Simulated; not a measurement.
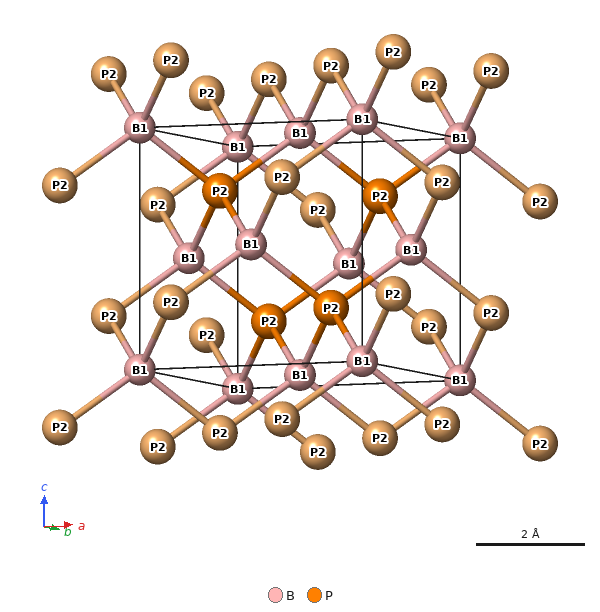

*The structure as given in the input (ball-and-stick view of the cell 4 times as large as that of the calculation, set on its symmetry axes, seen at an oblique angle; neighbours outside the cell are drawn fainter; atoms are numbered from 1 in the order of the input). An atom can appear more than once, as a periodic image.*

Near neighbours in the periodic cell (some may lie outside the picture): B has 4 P at 1.95 Å; P has 4 B at 1.95 Å.

# Single-point calculation, with input and output: BP

- system: BP (F-43m, 2 atoms in the cell)
- method: DFT, PBE, dispersion d3bj, plane waves, PAW, no spin polarisation

The structure derives from an entry of the Crystallography Open Database. Figures and captions count atoms from 1; the log counts them from 0 in places.

### The input
```yaml
crystal:
  lattice:
    - [0.0, 2.2538579701, 2.2538579701]
    - [2.2538579701, 0.0, 2.2538579701]
    - [2.2538579701, 2.2538579701, 0.0]
  atoms:
    - { symbol: B, position: [0.0, 0.0, 0.0] }
    - { symbol: P, position: [0.25, 0.25, 0.25] }
basis:
  ecutwfc: 420
  ecutrho_ratio: 8
kpoints:
  mp_grid: { grid: [10, 10, 10] }
hamiltonian:
  xc: pbe
  dispersion: d3bj
scf:
  occupations: { method: gaussian, width: 0.02 }
output:
  forces: true
  eigenvalues: true
  stress: true
```

Hardware: 1 thread of Arm Neoverse V2, 24 GiB of memory available, shared host.

Launched with:
```bash
dft run input.yaml --threads 1 --pin off --max-ram 2560MiB --backend cpu --events-out ev --progress --plain --runs-dir out
```

### Output
```
Engine: dft, aarch64-unknown-linux-gnu
Pseudopotentials: kind: paw
Pseudopotential: B, paw, valence charge 3, recommended cutoff 420 eV (normal), B.paw
Pseudopotential: P, paw, valence charge 5, recommended cutoff 420 eV (normal), P.paw
Functional definition: PBE
  parameter kappa = 0.804
  parameter beta = 0.06672455060314922
  exchange = pbe_x(kappa = kappa, mu = beta*pi^2/3)
  correlation = pbe_c(beta = beta)
Crystal: 2 atoms, lattice volume = 22.899 Å³
Basis set: ecut = 420 eV, 459 PW (Γ), exchange–correlation on 64×64×64 points (8 copies of the dense FFT grid, shifted against one another)
Bands: 8, of which v1, the nominal top of the filled ones, is band 4 counted from 1 (3 counted from 0)
Symmetry: 24 space group operations
Space group: F-43m (ITA 216), of the structure as read, at distance tolerance 2.8e-5 Å
k-points: 47 of 1000 (time reversal used)
Non-local potential: B, projectors of the file, l = 0: 2, l = 1: 2, l = 2: 1
Non-local potential: P, projectors of the file, l = 0: 2, l = 1: 2, l = 2: 2
PAW form: soft (Blöchl's): semilocal exchange-correlation on the pseudo side does not see the compensation charge
PAW one-centre angular grid: B, 110 points (default); XC on 64 Gauss nodes
PAW one-centre angular grid: P, 110 points (default); XC on 64 Gauss nodes
Initial density: superposition of atomic densities (neutral atoms: chi_scale 0, normalization atom), corrected by the library's trained network
Initial wavefunctions: pseudopotential atomic-orbital guess
Functional: x = pbe(κ = 0.804, μ = 0.2195149727645171), c = pbe(β = 0.06672455060314922)
SCF iter   1: F=—  HF=-913.098237 eV  |F-HF|=—  |Δ(HF+E_count)|=         —  Δρ=1.61e-3  dr2=4.83e-4  ethr=1.77e-3  ⟨swp⟩=6.2  Hψ=3524  notcnv=0
preconditioner: auto → none  [insulator: Δε(μ)=1.211 eV  Ē_g=12.950 eV  σ=0.020 eV  W_gap=1.00  n_scr=0 (ndim 8)  ℏωp=21.9 eV  f_vac=0.000  D(μ)=0.00/eV (n_scr^D=0)  ε∞_Penn≈3.9]
SCF iter   2: F=—  HF=-913.098348 eV  |F-HF|=—  |Δ(HF+E_count)|=   1.10e-4  Δρ=8.78e-4  dr2=1.61e-4  ethr=6.04e-6  ⟨swp⟩=2.1  Hψ=994  notcnv=0
SCF iter   3: F=—  HF=-913.098321 eV  |F-HF|=—  |Δ(HF+E_count)|=   2.69e-5  Δρ=4.23e-4  dr2=1.79e-5  ethr=2.01e-6  ⟨swp⟩=2.0  Hψ=537  notcnv=0
SCF iter   4: F=—  HF=-913.098341 eV  |F-HF|=—  |Δ(HF+E_count)|=   2.04e-5  Δρ=1.20e-4  dr2=3.99e-6  ethr=2.24e-7  ⟨swp⟩=2.0  Hψ=564  notcnv=0
SCF iter   5: F=—  HF=-913.098340 eV  |F-HF|=—  |Δ(HF+E_count)|=   9.81e-7  Δρ=2.56e-5  dr2=1.84e-7  ethr=4.98e-8  ⟨swp⟩=2.0  Hψ=541  notcnv=0
SCF iter   6: F=-913.098340 eV  HF=-913.098340 eV  |F-HF|=1.07e-8  |Δ(HF+E_count)|=   4.47e-8  Δρ=7.20e-6  dr2=1.49e-8  ethr=1.25e-9  ⟨swp⟩=5.0  Hψ=1857  notcnv=0
SCF 1 converged in 6 iterations: F = -913.098340 eV  dr2 = 1.49e-8
  greatest PAW one-centre occupation: 0.775 electrons in one spin orbital (limit 2), on the P atom at site 1 (counted from 0), in its partial waves of l = 0
SCF converged after 6 iterations
Free energy (F): -913.098340 eV
Harris-Foulkes:  -913.098340 eV  (|F-HF|=1.07e-8)
Internal energy: -913.098340 eV  (E = F + TS)
E sigma→0 (E₀):  -913.098340 eV
Fermi energy:    10.148495 eV
--- Per-component energies (eV) ---
  E_band       = 23.764098
  E_kinetic    = 122.708055
  E_local      = -66.483486  (includes V_loc(G=0)·N_el)
  E_nonlocal   = 45.159171
  E_hartree    = 16.802351
  E_xc         = -95.198662
  E_vxc        = -100.972789  (∫ρ·V_xc dr)
  E_paw        = -648.016090  (= ΣΔE_a)
  E_vpaw       = -10.251736  (= ΣTr[D̂ρ^β])
  E_aug_tail   = -0.000000  (compensation charges beyond the density's cutoff)
  E_ewald      = -287.409527
  E_disp       = -0.660151  (pairwise vdW)
  E_smearing   = -0.000000  (= −TS)
  E_closure    = 0.000000  (closes the sum)
  Σ components = -913.098340   (vs F -913.098340, Δ=0.00e0)
--- Forces (eV/Å), atoms counted from 1 ---
  atom   1  B      0.00000000    -0.00000000    -0.00000000
  atom   2  P     -0.00000000     0.00000000    -0.00000000
  max |Σ_I F_I| component: 2.96e-16 eV/Å
--- Stress (GPa, compression-positive) ---
       -0.027296      -0.000000      -0.000000
        0.000000      -0.027296       0.000000
       -0.000000       0.000000      -0.027296
  P = ⅓ Tr σ = -0.0273 GPa (-0.273 kbar)
--- Band table (eV; the first three rows and the last of 47) ---
  k-point 0: bands = ["-6.0964", "9.5406", "9.5406", "9.5406", "12.9752", "12.9752", "12.9752", "17.2199"]
  k-point 1: bands = ["-5.9133", "8.2265", "9.2415", "9.2415", "13.3892", "13.3892", "13.4282", "17.7204"]
  k-point 2: bands = ["-5.3708", "5.8558", "8.6745", "8.6745", "13.6577", "14.1135", "14.1135", "18.8330"]
  k-point 46: bands = ["-0.8765", "1.3289", "3.9031", "4.0708", "14.1437", "14.9976", "17.8794", "18.3329"]
```

### Summary

```csv
quantity,value
outcome,converged
space group (tolerance 0.01 Å),F-43m (216)
electrons treated,8
free energy,−913.0983 eV
Fermi energy,10.148 eV
gap on the k-point mesh,1.22 eV
pressure,−0.03 GPa
largest force (length of the vector),under 0.001 eV/Å
wall time,1.1 s
peak memory,0.28 GiB
```

Settings chosen away from the usual ones: basis.ecutrho_ratio set to 8.
